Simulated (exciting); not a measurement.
**Electron–core-hole interaction in the Sr L₃ spectrum of Sr2SnO4**

Aim: the Sr L₃ absorption edge of Sr2SnO4 with the electron–hole interaction treated explicitly, and what each term of the kernel does.

Program: exciting sodium. Level of theory: X-ray absorption, core-level Bethe-Salpeter equation, exchange and statically screened direct term, Tamm-Dancoff, all-electron LAPW+lo LDA. Results are calculated unless marked as measured.

The database entry behind the starting cell differs from later determinations by our own check (about 0.5 % short), so it need not match the best structure at ambient conditions.

## Step 1: Set-up

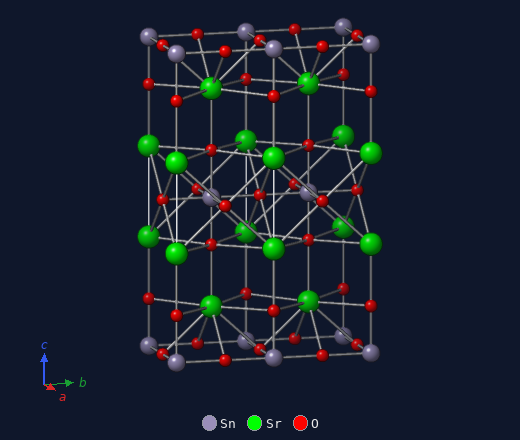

The cell as given, slightly off an axis (tin purple, strontium green, oxygen red). 1×2×1 cells are drawn. This picture shows the conventional cell, with its axes. Some periodic images of atoms are drawn too.

Structure file:

```
Sn Sr O
1.0
    -2.01850    2.01850    6.26500
     2.01850   -2.01850    6.26500
     2.01850    2.01850   -6.26500
Sn Sr O
1 2 4
Cartesian
  0.0000 0.0000 0.0000
  0.0000 0.0000 8.1069
  0.0000 0.0000 4.4231
  0.0000 2.0185 0.0000
  2.0185 0.0000 0.0000
  0.0000 0.0000 10.6129
  0.0000 0.0000 1.9171
```

Differences between curves are given as r.m.s. difference over r.m.s. height.

## Step 2: Ground state

The species files are the program's own, with muffin-tin radii set in the input.

input.xml

```
<input>
  <title>Sr2SnO4</title>
  <structure speciespath="." autormt="false" epslat="1.0e-5">
    <crystal>
      <basevect>-3.8144121819 3.8144121819 11.8391341686</basevect>
      <basevect>3.8144121819 -3.8144121819 11.8391341686</basevect>
      <basevect>3.8144121819 3.8144121819 -11.8391341686</basevect>
    </crystal>
    <species speciesfile="Sn.xml" rmt="2.037">
      <atom coord="0.0000000000 0.0000000000 0.0000000000"/>
    </species>
    <species speciesfile="Sr.xml" rmt="2.241">
      <atom coord="0.6470000000 0.6470000000 0.0000000000"/>
      <atom coord="0.3530000000 0.3530000000 0.0000000000"/>
    </species>
    <species speciesfile="O.xml" rmt="1.477">
      <atom coord="0.5000000000 0.0000000000 0.5000000000"/>
      <atom coord="0.0000000000 0.5000000000 0.5000000000"/>
      <atom coord="0.8470000000 0.8470000000 0.0000000000"/>
      <atom coord="0.1530000000 0.1530000000 0.0000000000"/>
    </species>
  </structure>
  <groundstate do="fromscratch" xctype="LDA_PW" ngridk="3 3 5" rgkmax="6.5" gmaxvr="14" nempty="8" swidth="0.001" maxscl="100" epsengy="1e-5"/>
</input>
```

Launch:

```sh
$ OMP_NUM_THREADS=1 mpirun -n 2 exciting
```

Numbers of over 12 decimals in the logs are rounded to 6 here.

What it wrote:

```text
EXCITING SODIUM started
********************************************************************************
* Ground-state run starting from atomic densities                              *
********************************************************************************
+ Starting initialization                                                      +
[... lattice and species ...]
 Spin treatment                             :    spin-unpolarised
 Number of Bravais lattice symmetries       :      16
[...]
+ Self-consistent loop stopped                                                 +
 STATE.OUT is written
********************************************************************************
* Groundstate module stopped                                                   *
********************************************************************************
 Total time spent (seconds)                 :       336.36
- CAUTION! Warnings have been written in file WARNING.OUT !                    -
| EXCITING SODIUM stopped                                                      =
[key lines of the parts left out:]
Total energy                               :    -12825.71929376
Fermi energy                               :         0.27173091
```

It took 5.6 min on 2 MPI ranks of Arm Neoverse V1, shared host.

The warnings file holds hints only, no warning.

The mesh shows a gap of 3.30 eV. Core levels (Dirac, from the valence top):

```
atom  level  energy (eV)
  Sr  2s1/2      -2145.5
  Sr  2p1/2      -1953.4
  Sr  2p3/2      -1885.1
  Sr  3s1/2       -324.1
  Sr  3p1/2       -254.3
  Sr  3p3/2       -243.8
  Sr  3d3/2       -120.8
  Sr  3d5/2       -119.0
```

## Step 3: A richer basis for the empty states

Each species file gets more local orbitals, built from u and its energy derivative at 0.15 Ha and u at 0.9 Ha.

input.xml is that of step 2.

SPECIES.xml, added lines

```
<lo l="L">  <!-- L = 0, 1, 2 -->
  <wf matchingOrder="0" trialEnergy="0.1500" searchE="false"/>
  <wf matchingOrder="1" trialEnergy="0.1500" searchE="false"/>
  <wf matchingOrder="0" trialEnergy="0.9000" searchE="false"/>
</lo>
```

Launch:

```sh
$ OMP_NUM_THREADS=1 mpirun -n 2 exciting
```

What it wrote:

```text
EXCITING SODIUM started
********************************************************************************
* Ground-state run starting from atomic densities                              *
********************************************************************************
+ Starting initialization                                                      +
[... lattice and species ...]
 Spin treatment                             :    spin-unpolarised
 Number of Bravais lattice symmetries       :      16
[...]
+ Self-consistent loop stopped                                                 +
 STATE.OUT is written
********************************************************************************
* Groundstate module stopped                                                   *
********************************************************************************
 Total time spent (seconds)                 :       368.77
- CAUTION! Warnings have been written in file WARNING.OUT !                    -
| EXCITING SODIUM stopped                                                      =
[key lines of the parts left out:]
Total energy                               :    -12825.72063613
Fermi energy                               :         0.27191372
```

Elapsed: 6.2 min, on 2 MPI ranks.

Against the first ground state the total energy moves by -5 meV an atom and the gap by 0.00 eV.

## Step 4: Screening, kernels and BSE for Sr atom 2

The absorber has 1 O at 2.51 Å, 4 O at 2.73 Å and 4 O at 2.86 Å (9-fold, site symmetry 4mm).

input.xml, as its differences from that of step 3:

```diff
@@ -22,3 +22,19 @@
   </structure>
-  <groundstate do="fromscratch" xctype="LDA_PW" ngridk="3 3 5" rgkmax="6.5" gmaxvr="14" nempty="8" swidth="0.001" maxscl="100" epsengy="1e-5"/>
+  <groundstate do="skip" xctype="LDA_PW" ngridk="3 3 5" rgkmax="6.5" gmaxvr="14" nempty="8" swidth="0.001" maxscl="100" epsengy="1e-5"/>
+  <xs xstype="BSE" ngridk="3 3 3" ngridq="3 3 3" vkloff="0.097 0.273 0.493" rgkmax="6.5" nempty="49" gqmax="3" lmaxapwwf="5" lmaxemat="3" broad="0.02536" tevout="true">
+    <energywindow intv="68.958 70.575" points="439"/>
+    <screening screentype="full" nempty="75"/>
+    <BSE xas="true" xasspecies="2" xasatom="1" xasedge="L3" bsetype="singlet" nstlxas="1 45"/>
+    <qpointset>
+      <qpoint>0 0 0</qpoint>
+    </qpointset>
+    <plan>
+      <doonly task="xsgeneigvec"/>
+      <doonly task="writepmatxs"/>
+      <doonly task="scrgeneigvec"/>
+      <doonly task="scrwritepmat"/>
+      <doonly task="screen"/>
+      <doonly task="scrcoulint"/>
+    </plan>
+  </xs>
 </input>
```

input.xml for the exchange start (cutoff and plan only)

```
  gqmax="2"
  <plan>
    <doonly task="exccoulint"/>
  </plan>
```

input.xml for the last start (plan only)

```
  <plan>
    <doonly task="bse"/>
  </plan>
```

Launch:

```sh
$ OMP_NUM_THREADS=1 mpirun -n 2 exciting
$ OMP_NUM_THREADS=1 mpirun -n 2 exciting
$ OMP_NUM_THREADS=2 exciting
```

What it wrote:

```text
| EXCITING SODIUM started for task xsgeneigvec ( 301)                          =
One-shot GS runs for BSE calculations
One-shot GS runs for k+qmt/2 grids
Info(xsgeneigvec): Generating eigenvectors for Q-point      1
Info(xsgeneigvec): Generation of eigenvectors finished
| EXCITING SODIUM started for task writepmatxs ( 320)                          =
Info(writepmatxs): Momentum matrix elements finished
| EXCITING SODIUM started for task scrgeneigvec ( 401)                         =
One-shot GS runs for BSE calculations
One-shot GS runs for k+qmt/2 grids
[...]
Info(setup_bse_block): Setting up RR part of hamiltonian
Info(setup_bse_block): Singlet spin state
Info(bse): Diagonalizing RR Hamiltonian (TDA)
Info(bse): Invoking Lapack routine ZHEEVR
      4860 eigen solutions found in the interval:
         i1=       1 i2=    4860
Info(bse): Writing excition energies and oscillator strengths to text file.
Info(makespectrum_dist): Making spectrum using formula for coupling with time reversed AR basis.
Info(makespectrum_dist): Using formalism for vanishing momentum transfer.
Info(writederived): Writing quantities derived from the macroscopic dielectric function.
Info(bselauncher): Spectrum finished for iqmt=  1
Info(bselauncher): All done for BSE type singlet
```

It took 46 min on 2 MPI ranks.

Wall time by task: xsgeneigvec 42 s, writepmatxs 15 s, scrgeneigvec 41 s, scrwritepmat 9.8 s, screen 9.2 min, scrcoulint 18 min, exccoulint 16 min, bse 1.7 min.

The Sr L₃ spectrum of Sr atom 2 (energy from the Kohn–Sham onset, core level to the lowest empty state found on the meshes used, 1888.43 eV; the ground-state mesh sets it, and the shifted mesh has its lowest transition 0.65 eV above it; Im ε scaled to the maximum of the singlet run; cut below the end of the band set):

```
E (eV)  isotropic  ε ⊥ c  ε ∥ c
  -6.0       0.02   0.02   0.02
  -5.0       0.03   0.03   0.03
  -4.0       0.05   0.06   0.05
  -3.0       0.11   0.11   0.10
  -2.0       0.29   0.30   0.26
  -1.0       0.93   0.94   0.92
   0.0       0.66   0.66   0.66
   1.0       0.31   0.31   0.31
   2.0       0.25   0.24   0.27
   3.0       0.16   0.15   0.18
   4.0       0.13   0.12   0.14
   5.0       0.10   0.10   0.11
   6.0       0.08   0.08   0.07
   7.0       0.07   0.07   0.06
   8.0       0.07   0.08   0.07
   9.0       0.08   0.08   0.07
  10.0       0.08   0.09   0.07
  11.0       0.08   0.09   0.08
  12.0       0.08   0.08   0.08
  13.0       0.09   0.09   0.09
  14.0       0.09   0.09   0.09
  15.0       0.09   0.09   0.09
  16.0       0.09   0.09   0.08
  17.0       0.10   0.11   0.09
  18.0       0.11   0.12   0.10
  19.0       0.09   0.09   0.08
  20.0       0.08   0.08   0.08
  21.0       0.08   0.08   0.08
```

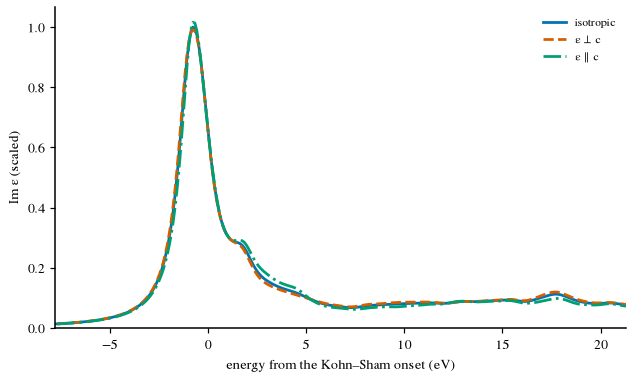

The Sr L₃ edge of Sr atom 2.

Maxima (height): -0.8 eV (1.00).

The Hamiltonian has 4860 rows. The lowest groups of eigenvalues and the brightest ones, on the scale above (the program counts from the shifted mesh's onset, 0.65 eV higher). Core spinors bring spin-forbidden partners, so dark means forbidden by spin or by symmetry, and the shifted mesh splits states that symmetry would keep together:

```
energy (eV)  states within 10 meV  relative strength
     -1.104                     2               0.47
     -1.094                     2               0.17
     -0.882                     4               1.00
     -0.870                     4               0.23
     -0.511                     4               0.40
     -0.417                     2               0.54
     -0.405                     2               0.21
     -0.058                     4               0.26
```

## Step 5: Independent particles

input.xml, as its differences from that of step 4:

```diff
@@ -26,3 +26,3 @@
     <screening screentype="full" nempty="75"/>
-    <BSE xas="true" xasspecies="2" xasatom="1" xasedge="L3" bsetype="singlet" nstlxas="1 45"/>
+    <BSE xas="true" xasspecies="2" xasatom="1" xasedge="L3" bsetype="IP" nstlxas="1 45"/>
     <qpointset>
@@ -31,8 +31,3 @@
     <plan>
-      <doonly task="xsgeneigvec"/>
-      <doonly task="writepmatxs"/>
-      <doonly task="scrgeneigvec"/>
-      <doonly task="scrwritepmat"/>
-      <doonly task="screen"/>
-      <doonly task="scrcoulint"/>
+      <doonly task="bse"/>
     </plan>
```

Launch:

```sh
$ OMP_NUM_THREADS=2 exciting
```

What it wrote:

```text
| EXCITING SODIUM started for task bse ( 445)                                  =
Info(bselauncher): Init time:    1.680076
Info(bselauncher): Setting up and diagonalizing BSE Hamiltonian.
Info(bselauncher): Using momentum transfer vectors from list :   1 to  1
Info(bselauncher): Distributing qmt-points over   1 processes.
Info(bselauncher): BSE type: IP
Info(bselauncher): Momentum transfer list index: iqmt=  1
Info(bselauncher): Momentum transfer: vqmtl=   0.000   0.000   0.000
Info(bse): Inspecting occupations...
Info(setranges_modxs): Number of non-reduced k-points:       27
[...]
highest unoccupied state:  77
  Opening gap with a scissor of:      0.000/H      0.000/eV
Info(select_transitions): Number of participating transitions:    4860
Info(bse): Selecting transitions...
Info(bse):bsegap (eV):  1889.077202
Info(bse): IP requested, nothing much to do
Info(bse): Writing excition energies and oscillator strengths to text file.
Info(makespectrum_dist): Making spectrum using formula for coupling with time reversed AR basis.
Info(makespectrum_dist): Using formalism for vanishing momentum transfer.
Info(writederived): Writing quantities derived from the macroscopic dielectric function.
Info(bselauncher): Spectrum finished for iqmt=  1
Info(bselauncher): All done for BSE type IP
```

The job ended after 3 s (2 threads).

Maxima (height): 5.0 eV (0.47), 15.0 eV (0.13) and 19.2 eV (0.16). The spectrum differs from the singlet run by 102 % r.m.s. Moving the earlier curve by +5.7 eV leaves 42 %. The highest maximum lies at 5.0 eV (0.47), against -0.8 eV (1.00).

## Step 6: Exchange alone

input.xml, as its differences from that of step 5:

```diff
@@ -26,3 +26,3 @@
     <screening screentype="full" nempty="75"/>
-    <BSE xas="true" xasspecies="2" xasatom="1" xasedge="L3" bsetype="IP" nstlxas="1 45"/>
+    <BSE xas="true" xasspecies="2" xasatom="1" xasedge="L3" bsetype="RPA" nstlxas="1 45"/>
     <qpointset>
```

Launch:

```sh
$ OMP_NUM_THREADS=2 exciting
```

What it wrote:

```text
| EXCITING SODIUM started for task bse ( 445)                                  =
Info(bselauncher): Init time:    1.682245
Info(bselauncher): Setting up and diagonalizing BSE Hamiltonian.
Info(bselauncher): Using momentum transfer vectors from list :   1 to  1
Info(bselauncher): Distributing qmt-points over   1 processes.
Info(bselauncher): BSE type: RPA
Info(bselauncher): Momentum transfer list index: iqmt=  1
Info(bselauncher): Momentum transfer: vqmtl=   0.000   0.000   0.000
Info(bse): Inspecting occupations...
Info(setranges_modxs): Number of non-reduced k-points:       27
[...]
Info(setup_bse_block): Setting up RR part of hamiltonian
Info(setup_bse_block): Using RPA approximation
Info(bse): Diagonalizing RR Hamiltonian (TDA)
Info(bse): Invoking Lapack routine ZHEEVR
      4860 eigen solutions found in the interval:
         i1=       1 i2=    4860
Info(bse): Writing excition energies and oscillator strengths to text file.
Info(makespectrum_dist): Making spectrum using formula for coupling with time reversed AR basis.
Info(makespectrum_dist): Using formalism for vanishing momentum transfer.
Info(writederived): Writing quantities derived from the macroscopic dielectric function.
Info(bselauncher): Spectrum finished for iqmt=  1
Info(bselauncher): All done for BSE type RPA
```

Wall time 96 s (2 threads).

Maxima (height): 5.0 eV (0.47), 15.0 eV (0.13) and 19.2 eV (0.16). The spectrum is that of the independent-particle run within 1 %.

## Step 7: Direct term alone

input.xml, as its differences from that of step 6:

```diff
@@ -26,3 +26,3 @@
     <screening screentype="full" nempty="75"/>
-    <BSE xas="true" xasspecies="2" xasatom="1" xasedge="L3" bsetype="RPA" nstlxas="1 45"/>
+    <BSE xas="true" xasspecies="2" xasatom="1" xasedge="L3" bsetype="triplet" nstlxas="1 45"/>
     <qpointset>
```

Launch:

```sh
$ OMP_NUM_THREADS=2 exciting
```

What it wrote:

```text
| EXCITING SODIUM started for task bse ( 445)                                  =
Info(bselauncher): Init time:    1.681483
Info(bselauncher): Setting up and diagonalizing BSE Hamiltonian.
Info(bselauncher): Using momentum transfer vectors from list :   1 to  1
Info(bselauncher): Distributing qmt-points over   1 processes.
Info(bselauncher): BSE type: triplet
Info(bselauncher): Momentum transfer list index: iqmt=  1
Info(bselauncher): Momentum transfer: vqmtl=   0.000   0.000   0.000
Info(bse): Inspecting occupations...
[...]
Info(setup_bse_block): Setting up RR part of hamiltonian
Info(setup_bse_block): Triplet spin state
Info(bse): Diagonalizing RR Hamiltonian (TDA)
Info(bse): Invoking Lapack routine ZHEEVR
      4860 eigen solutions found in the interval:
         i1=       1 i2=    4860
Info(bse): Writing excition energies and oscillator strengths to text file.
Info(makespectrum_dist): Making spectrum using formula for coupling with time reversed AR basis.
Info(makespectrum_dist): Using formalism for vanishing momentum transfer.
Info(writederived): Writing quantities derived from the macroscopic dielectric function.
Info(bselauncher): Spectrum finished for iqmt=  1
Info(bselauncher): All done for BSE type triplet
```

It took 2.2 min on 2 threads.

Maxima (height): -0.8 eV (1.00). The spectrum is that of the singlet run within 1 %.

## Step 8: Broadening

Changed against the first singlet run: half width (eV) from 0.69 to 2.07.

input.xml, as its differences from that of step 7:

```diff
@@ -23,6 +23,6 @@
   <groundstate do="skip" xctype="LDA_PW" ngridk="3 3 5" rgkmax="6.5" gmaxvr="14" nempty="8" swidth="0.001" maxscl="100" epsengy="1e-5"/>
-  <xs xstype="BSE" ngridk="3 3 3" ngridq="3 3 3" vkloff="0.097 0.273 0.493" rgkmax="6.5" nempty="49" gqmax="3" lmaxapwwf="5" lmaxemat="3" broad="0.02536" tevout="true">
+  <xs xstype="BSE" ngridk="3 3 3" ngridq="3 3 3" vkloff="0.097 0.273 0.493" rgkmax="6.5" nempty="49" gqmax="3" lmaxapwwf="5" lmaxemat="3" broad="0.07607" tevout="true">
     <energywindow intv="68.958 70.575" points="439"/>
     <screening screentype="full" nempty="75"/>
-    <BSE xas="true" xasspecies="2" xasatom="1" xasedge="L3" bsetype="triplet" nstlxas="1 45"/>
+    <BSE xas="true" xasspecies="2" xasatom="1" xasedge="L3" bsetype="singlet" nstlxas="1 45"/>
     <qpointset>
```

Launch:

```sh
$ OMP_NUM_THREADS=2 exciting
```

What it wrote:

```text
| EXCITING SODIUM started for task bse ( 445)                                  =
Info(bselauncher): Init time:    1.734187
Info(bselauncher): Setting up and diagonalizing BSE Hamiltonian.
Info(bselauncher): Using momentum transfer vectors from list :   1 to  1
Info(bselauncher): Distributing qmt-points over   1 processes.
Info(bselauncher): BSE type: singlet
Info(bselauncher): Momentum transfer list index: iqmt=  1
Info(bselauncher): Momentum transfer: vqmtl=   0.000   0.000   0.000
Info(bse): Inspecting occupations...
[...]
Info(setup_bse_block): Setting up RR part of hamiltonian
Info(setup_bse_block): Singlet spin state
Info(bse): Diagonalizing RR Hamiltonian (TDA)
Info(bse): Invoking Lapack routine ZHEEVR
      4860 eigen solutions found in the interval:
         i1=       1 i2=    4860
Info(bse): Writing excition energies and oscillator strengths to text file.
Info(makespectrum_dist): Making spectrum using formula for coupling with time reversed AR basis.
Info(makespectrum_dist): Using formalism for vanishing momentum transfer.
Info(writederived): Writing quantities derived from the macroscopic dielectric function.
Info(bselauncher): Spectrum finished for iqmt=  1
Info(bselauncher): All done for BSE type singlet
```

Run time: 2.2 min. Hardware: 2 threads.

Against the singlet run the r.m.s. difference is 45 %. The highest maximum lies at -0.6 eV (0.42), against -0.8 eV (1.00). Only the width of each line changes; the area stays. A table step wider than the lines misses their tops.

```
E (eV)  first run  this run
 -11.0       0.01      0.02
 -10.0       0.01      0.02
  -9.0       0.01      0.03
  -8.0       0.01      0.04
  -7.0       0.02      0.05
  -6.0       0.02      0.06
  -5.0       0.03      0.08
  -4.0       0.05      0.12
  -3.0       0.11      0.19
  -2.0       0.29      0.30
  -1.0       0.93      0.41
   0.0       0.66      0.40
   1.0       0.31      0.32
   2.0       0.25      0.25
   3.0       0.16      0.19
   4.0       0.13      0.15
   5.0       0.10      0.13
   6.0       0.08      0.11
   7.0       0.07      0.09
   8.0       0.07      0.09
   9.0       0.08      0.09
  10.0       0.08      0.09
  11.0       0.08      0.09
  12.0       0.08      0.09
  13.0       0.09      0.09
  14.0       0.09      0.09
  15.0       0.09      0.09
  16.0       0.09      0.09
  17.0       0.10      0.09
  18.0       0.11      0.09
  19.0       0.09      0.08
  20.0       0.08      0.08
  21.0       0.08      0.07
```

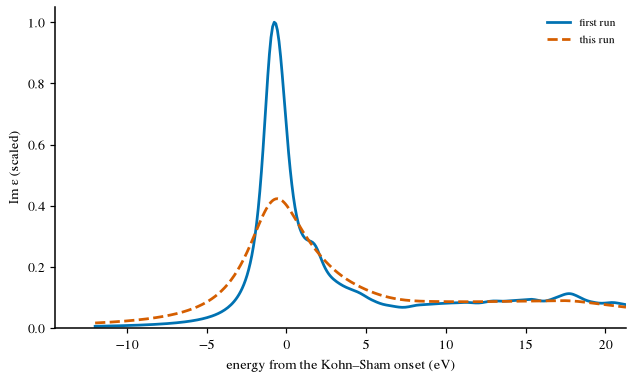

This run beside the first singlet run.

(Continued in part 2 of 2.)

[Banner, clock and machine lines of the logs are left out without a mark of their own.]

[Logs are printed without paths, hosts, clocks, repeated set-up lines and the standing remarks that a program may print on its own settings, such as how far it seeks lower states.]

[Hosts, paths, dates, database ids (printed as entryN), source tags and the programs' standing remarks are cut or masked in the printed files.]
